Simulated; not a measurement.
## Geometry relaxation of YbCuSi (part 1 of 3)

- system: YbCuSi (P6₃/mmc, 6 atoms in the cell)
- method: DFT, r2SCAN, dispersion d3bjatm, plane waves, PAW, no spin polarisation

The structure derives from an entry of the Crystallography Open Database.

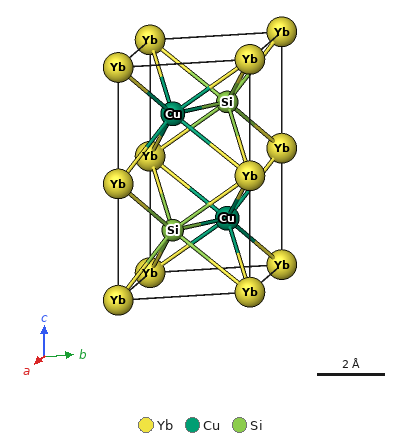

Fig. 1: The input geometry (ball-and-stick view of the cell of the calculation, seen slightly off an axis). Near neighbours in the crystal (not all of them lie inside the picture): Yb has 6 Cu at 2.97 Å and 6 Si at 2.97 Å; Cu has 3 Si at 2.37 Å and 6 Yb at 2.97 Å; Si has 3 Cu at 2.37 Å and 6 Yb at 2.97 Å.

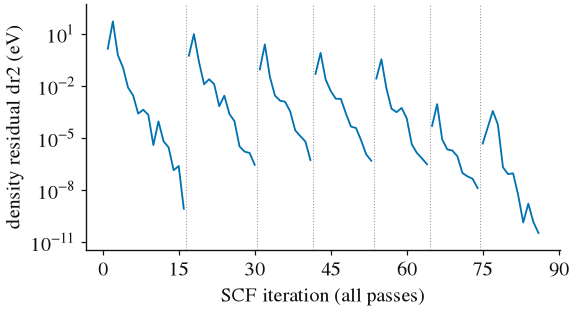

Fig. 2: Convergence of the self-consistent field: density residual dr2 against the SCF iteration. The dotted lines part the SCF passes of the relaxation: geometry steps, rejected trials and re-solves on a re-selected basis. The 7 passes take 10 to 16 iterations each, 86 in all.

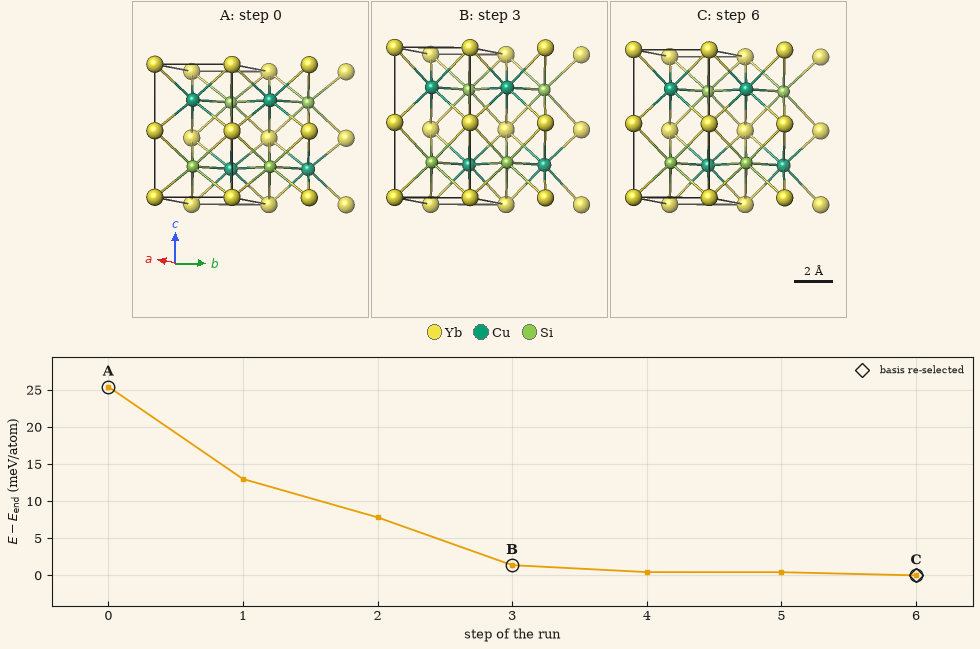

Fig. 3: Frames of the relaxation (ball-and-stick view of the cell of the calculation, repeated 1 × 2 × 1, seen at an oblique angle) above the curves, on which the letters mark them (the first geometry is step 0 here and step 1 in the log).

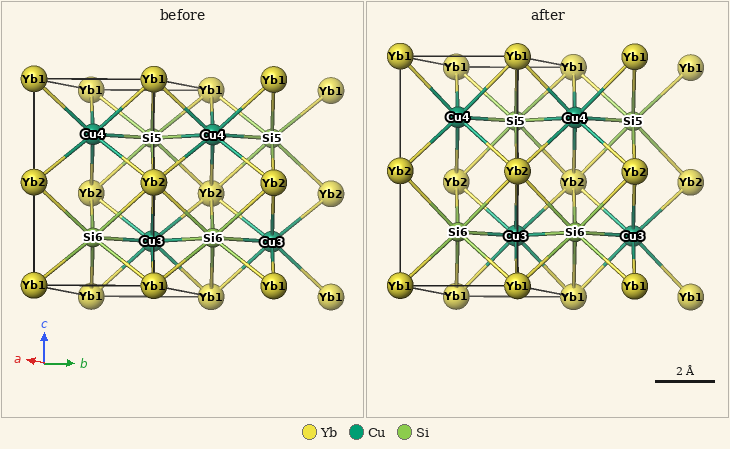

Fig. 4: Before (left) and after (right) the relaxation, at one scale (ball-and-stick view of the cell of the calculation, repeated 1 × 2 × 1, seen at an oblique angle). The energy falls by 25.0 meV per atom in 5 geometry steps. All forces vanish by symmetry, so only the cell relaxes. Pressure: 2.58 GPa at the start and 0.02 GPa at the end. The atoms keep their places relative to the cell (all moves are under 0.005 Å). The drawn cell changes as follows: a = b 4.113 → 4.023 Å (−2.2 %), c 7.121 → 7.912 Å (+11.1 %); the volume changes by +6.3 %. Distances before and after: Yb1–Cu3 2.968 → 3.051 Å, Yb1–Si5 2.968 → 3.051 Å, Cu3–Si6 2.375 → 2.322 Å. The space group stays P6_3/mmc (No. 194). A last SCF at the same geometry on a re-selected plane-wave basis shifts the energy by −0.4 meV per atom. (Atoms are counted from 1 in the order of the input.)

The input that produced these results follows, with the program's output.

Input
```yaml
crystal:
  lattice:
    - [4.1130119, 0.0, 0.0]
    - [-2.05650595, 3.5619679, 0.0]
    - [0.0, 0.0, 7.12058961]
  atoms:
    - { symbol: Yb, position: [0.0, 0.0, 0.0] }
    - { symbol: Yb, position: [0.0, 0.0, 0.5] }
    - { symbol: Cu, position: [0.3333, 0.6667, 0.25] }
    - { symbol: Cu, position: [0.6666, 0.3333, 0.75] }
    - { symbol: Si, position: [0.3333, 0.6667, 0.75] }
    - { symbol: Si, position: [0.6666, 0.3333, 0.25] }
  symmetry: { tolerance: 0.0003 }
kpoints:
  mp_grid: { grid: [5, 5, 3], shift: [0, 0, 0] }
magnetization:
  spin_polarized: false
scf:
  occupations: { method: fermi_dirac }
hamiltonian:
  pseudopotentials: { kind: paw }
  xc: r2scan
  dispersion: d3bjatm
basis:
  ecutwfc: 500
  ecutrho_ratio: 8
output:
  forces: true
  stress: true
  eigenvalues: true
relax:
  max_steps: 40
  cell: {}
```

Run as:
```bash
dft run input.yaml --threads 1 --pin off --max-ram 2560MiB --backend cpu --events-out ev --progress --plain --runs-dir out
```

Log
```
Warning: the atoms were moved onto the symmetric positions of the space group found under crystal.symmetry.tolerance 3.0e-4 (fractional; no operation is sought that the atoms, as they stand in a round, miss by more than twice it, and no atom is moved by as much as it), and the run uses the moved positions. Before a round's move an operation carried an atom to 2.74e-4 Å from where it should land, the largest such distance. Atom 2 (counting from 0) moved farthest, by 2.37e-4 Å; the longest move in fractions of the cell, of whichever atom, is 0.24 of the tolerance, in 1 round. To run the atoms as typed, lower crystal.symmetry.tolerance until the operations that they miss are no longer found, or set crystal.symmetry.detect: false (a key that needs symmetry detection or time reversal refuses this as the deck is read). The positions used, in the order of the run's atom list: position: [-1.849919956803392e-17, 0.0, 0.0]; position: [-1.849919956803392e-17, 0.0, 0.5]; position: [0.3333333333333333, 0.6666666666666666, 0.25]; position: [0.6666666666666666, 0.3333333333333333, 0.75]; position: [0.3333333333333333, 0.6666666666666666, 0.75]; position: [0.6666666666666666, 0.3333333333333333, 0.25]; The lattice was moved too: crystal.lattice misses the space group found at crystal.symmetry.tolerance 3.0e-4 in a digit that the deck types, which is why this is a warning: making the lattice exact moves one of its numbers by a whole unit of that number's last typed decimal, or more. The operation that it misses by the most changes a squared length by the fraction 2.38e-6. The run uses the lattice that is a stretch of the typed one, with no rotation, onto the one that keeps every operation to a double's rounding (on a very oblique basis the stretch itself rounds by more); the deck's lattice vector that moved farthest moved by 2.82e-6 Å. To run the lattice as typed, set crystal.symmetry.tolerance under 2.37e-6, the least fraction by which an operation that the lattice misses changes a squared length (the same key also sets how far an atom may lie from its image, so lowering it can lose operations that the atoms keep only within it), or set crystal.symmetry.detect: false, as for the atoms. crystal.lattice made exact, in Å and degrees: [[4.113009075910775, 0.0, 0.0], [-2.0565045379553877, 3.5619703457346903, 0.0], [0.0, 0.0, 7.12058961]]. Pasted over the deck's crystal.lattice, beside positions in fractional coordinates, it runs the same cell (given as lengths and angles, that cell in the form's own orientation, a rigid turn of the misfit's size from the one run here, for which a checkpoint.post_process_only pass over this run's state can be refused: where this run relaxes nothing, give such a pass this deck's own crystal.lattice, as typed; behind a relaxation, as crystal.lattice, the state's own cell, identity.cell in its checkpoint.json), and a matrix so pasted ends this notice, except on a very skew basis of the lattice, where the rounding of the pasted numbers themselves can read as a misfit: the cell is then moved again, and that move is told again. The lattice as run is in this notice's lattice.as_run_ang field (Run.prep()["deck_notices"] in Python, the deck_notice line of an events file, deck_notices of dft run --dry-run=json, or deck_notices in record.json in the deck's checkpoint.write directory).
Engine: dft, x86_64-unknown-linux-gnu
Pseudopotentials: kind: paw
Pseudopotential: Yb, paw, valence charge 24, recommended cutoff 500 eV (meta_gga), Yb.paw
Pseudopotential: Cu, paw, valence charge 19, recommended cutoff 500 eV (meta_gga), Cu.paw
Pseudopotential: Si, paw, valence charge 4, recommended cutoff 500 eV (meta_gga), Si.paw
Functional definition: r2SCAN
  parameter k0 = 0.174
  parameter k1 = 0.065
  parameter a1 = 4.9479
  exchange = r2scan_x(k0 = k0, k1 = k1, a1 = a1)
  correlation = r2scan_c
Crystal: 6 atoms, lattice volume = 104.320 Å³
Basis set: ecut = 500 eV, 2623 PW (Γ), exchange–correlation on 180×180×300 points (64 copies of the dense FFT grid, shifted against one another)
Bands: 57, of which v1, the nominal top of the filled ones, is band 47 counted from 1 (46 counted from 0)
Symmetry: 24 space group operations
Space group: P63/mmc (ITA 194), of the structure as read, at distance tolerance 1.4e-3 Å
k-points: 10 of 75
Non-local potential: Yb, projectors of the file, l = 0: 3, l = 1: 2, l = 2: 2, l = 3: 3
Non-local potential: Cu, projectors of the file, l = 0: 3, l = 1: 2, l = 2: 3, l = 3: 1
Non-local potential: Si, projectors of the file, l = 0: 2, l = 1: 2, l = 2: 2
PAW form: soft (Blöchl's): semilocal exchange-correlation on the pseudo side does not see the compensation charge
PAW frozen core: Yb, regenerated for the run's functional (the file was generated under x = pbe(κ = 0.804, μ = 0.2195149727645171), c = pbe(β = 0.06672455060314922))
PAW frozen core: Cu, regenerated for the run's functional (the file was generated under x = pbe(κ = 0.804, μ = 0.2195149727645171), c = pbe(β = 0.06672455060314922))
PAW frozen core: Si, regenerated for the run's functional (the file was generated under x = pbe(κ = 0.804, μ = 0.2195149727645171), c = pbe(β = 0.06672455060314922))
PAW one-centre angular grid: Yb, 2702 points (default); XC on 160 Gauss nodes
PAW one-centre angular grid: Cu, 590 points (default); XC on 160 Gauss nodes
PAW one-centre angular grid: Si, 302 points (default); XC on 160 Gauss nodes
Initial density: superposition of atomic densities (neutral atoms: chi_scale 0, normalization atom), corrected by the library's trained network
Initial wavefunctions: pseudopotential atomic-orbital guess
Functional: x = r2scan, c = r2scan; τ floored in thin density (d = 2e-4 eV/Å³)
SCF iter   1: F=—  HF=-42156.789458 eV  |F-HF|=—  |Δ(HF+E_count)|=         —  Δρ=4.04e-2  dr2=1.40e0  dr2_τ=5.20e-2  ethr=1.77e-3  ⟨swp⟩=6.2  Hψ=2470  notcnv=0  defer=6
preconditioner: auto → Kerker (q_TF=auto, 2.681 Å⁻¹)  [metal: Δε(μ)=0.083 eV  Ē_g=9.977 eV  σ=0.100 eV  W_gap=0.20  n_scr=36 (ndim 8)  ℏωp=31.3 eV  f_vac=0.000  D(μ)=6.32/eV (n_scr^D=66)]
SCF iter   2: F=—  HF=-42160.030345 eV  |F-HF|=—  |Δ(HF+E_count)|=    3.24e0  Δρ=2.38e-1  dr2=5.30e1  dr2_τ=4.77e-2  ethr=1.49e-3  ⟨swp⟩=4.4  Hψ=1454  notcnv=0  defer=18  recentre
SCF iter   3: F=—  HF=-42156.787392 eV  |F-HF|=—  |Δ(HF+E_count)|=    3.24e0  Δρ=2.56e-2  dr2=5.90e-1  dr2_τ=6.75e-3  ethr=1.49e-3  ⟨swp⟩=3.7  Hψ=1223  notcnv=0  defer=8
SCF iter   4: F=—  HF=-42156.719408 eV  |F-HF|=—  |Δ(HF+E_count)|=   6.80e-2  Δρ=1.01e-2  dr2=1.17e-1  dr2_τ=7.74e-4  ethr=6.28e-4  ⟨swp⟩=2.0  Hψ=932  notcnv=0  defer=18
SCF iter   5: F=—  HF=-42156.711064 eV  |F-HF|=—  |Δ(HF+E_count)|=   8.34e-3  Δρ=3.87e-3  dr2=8.20e-3  dr2_τ=1.93e-4  ethr=1.25e-4  ⟨swp⟩=1.6  Hψ=677  notcnv=0  defer=18
SCF iter   6: F=—  HF=-42156.710935 eV  |F-HF|=—  |Δ(HF+E_count)|=   1.28e-4  Δρ=2.31e-3  dr2=2.89e-3  dr2_τ=2.60e-5  ethr=8.72e-6  ⟨swp⟩=2.2  Hψ=923  notcnv=0  defer=18
SCF iter   7: F=—  HF=-42156.712061 eV  |F-HF|=—  |Δ(HF+E_count)|=   1.13e-3  Δρ=7.07e-4  dr2=2.60e-4  dr2_τ=6.20e-5  ethr=3.07e-6  ⟨swp⟩=2.0  Hψ=1022  notcnv=0  defer=18
SCF iter   8: F=—  HF=-42156.712075 eV  |F-HF|=—  |Δ(HF+E_count)|=   1.32e-5  Δρ=7.37e-4  dr2=4.34e-4  dr2_τ=2.61e-6  ethr=2.76e-7  ⟨swp⟩=2.0  Hψ=984  notcnv=0  defer=18
SCF iter   9: F=—  HF=-42156.712100 eV  |F-HF|=—  |Δ(HF+E_count)|=   2.54e-5  Δρ=4.62e-4  dr2=2.21e-4  dr2_τ=6.30e-7  ethr=2.76e-7  ⟨swp⟩=1.6  Hψ=710  notcnv=0  defer=18
SCF iter  10: F=—  HF=-42156.712114 eV  |F-HF|=—  |Δ(HF+E_count)|=   1.40e-5  Δρ=5.86e-5  dr2=4.01e-6  dr2_τ=2.52e-8  ethr=2.35e-7  ⟨swp⟩=2.1  Hψ=754  notcnv=0  defer=18
SCF iter  11: F=—  HF=-42156.712116 eV  |F-HF|=—  |Δ(HF+E_count)|=   1.58e-6  Δρ=3.04e-4  dr2=9.27e-5  dr2_τ=4.07e-8  ethr=4.26e-9  ⟨swp⟩=2.0  Hψ=990  notcnv=0  defer=18
SCF iter  12: F=—  HF=-42156.712111 eV  |F-HF|=—  |Δ(HF+E_count)|=   4.11e-6  Δρ=9.65e-5  dr2=6.69e-6  dr2_τ=3.25e-8  ethr=4.26e-9  ⟨swp⟩=2.2  Hψ=1002  notcnv=0  defer=18
SCF iter  13: F=—  HF=-42156.712111 eV  |F-HF|=—  |Δ(HF+E_count)|=   9.46e-7  Δρ=5.79e-5  dr2=2.97e-6  dr2_τ=1.03e-8  ethr=4.26e-9  ⟨swp⟩=2.0  Hψ=837  notcnv=0  defer=18
SCF iter  14: F=—  HF=-42156.712111 eV  |F-HF|=—  |Δ(HF+E_count)|=  3.78e-10  Δρ=1.26e-5  dr2=1.42e-7  dr2_τ=9.50e-10  ethr=3.16e-9  ⟨swp⟩=1.0  Hψ=552  notcnv=0  defer=18
SCF iter  15: F=—  HF=-42156.712111 eV  |F-HF|=—  |Δ(HF+E_count)|=   2.03e-8  Δρ=1.55e-5  dr2=2.50e-7  dr2_τ=4.40e-10  ethr=1.06e-10  ⟨swp⟩=10.9  Hψ=2562  notcnv=0
SCF iter  16: F=-42156.712111 eV  HF=-42156.712111 eV  |F-HF|=2.62e-10  |Δ(HF+E_count)|=   1.34e-8  Δρ=1.07e-6  dr2=8.57e-10  dr2_τ=1.14e-11  ethr=1.06e-10  ⟨swp⟩=3.5  Hψ=2115  notcnv=0
SCF 1 converged in 16 iterations: F = -42156.712111 eV  dr2 = 8.57e-10
  greatest PAW one-centre occupation: 1.000 electrons in one spin orbital (limit 2), on the Cu atom at site 3 (counted from 0), in its partial waves of l = 0
relax step   1: F+E_penalty+E_count = -42156.71211055 eV  Δ(F+E_penalty+E_count) = +0.000e0 eV  max|allowed force component| = 1.619e-16 eV/Å  Δτ_max = 0.0000 Å  P = +2.578 GPa  Ω = 104.320 Å³  (16 SCF iters, dr2 threshold 1.00e-7 eV, accepted)
Crystal: 6 atoms, lattice volume = 109.992 Å³
Basis set: ecut = 500 eV, 2793 PW (Γ), exchange–correlation on 180×180×300 points (64 copies of the dense FFT grid, shifted against one another)
Initial density: handed on by an earlier stage of this run
Initial wavefunctions: those handed on with the density
iter 1 solved again at ethr=5.93e-4 eV; its pass at ethr=3.10e-3 eV (dr2=5.57e-1 eV) is discarded
```

The run behind this (6 atoms in its input) took 3 min on one thread of Intel Xeon Platinum 8259CL (Skylake/Cascade Lake), with a peak memory of 1.4 GiB. The host was shared, and the program was a development build.
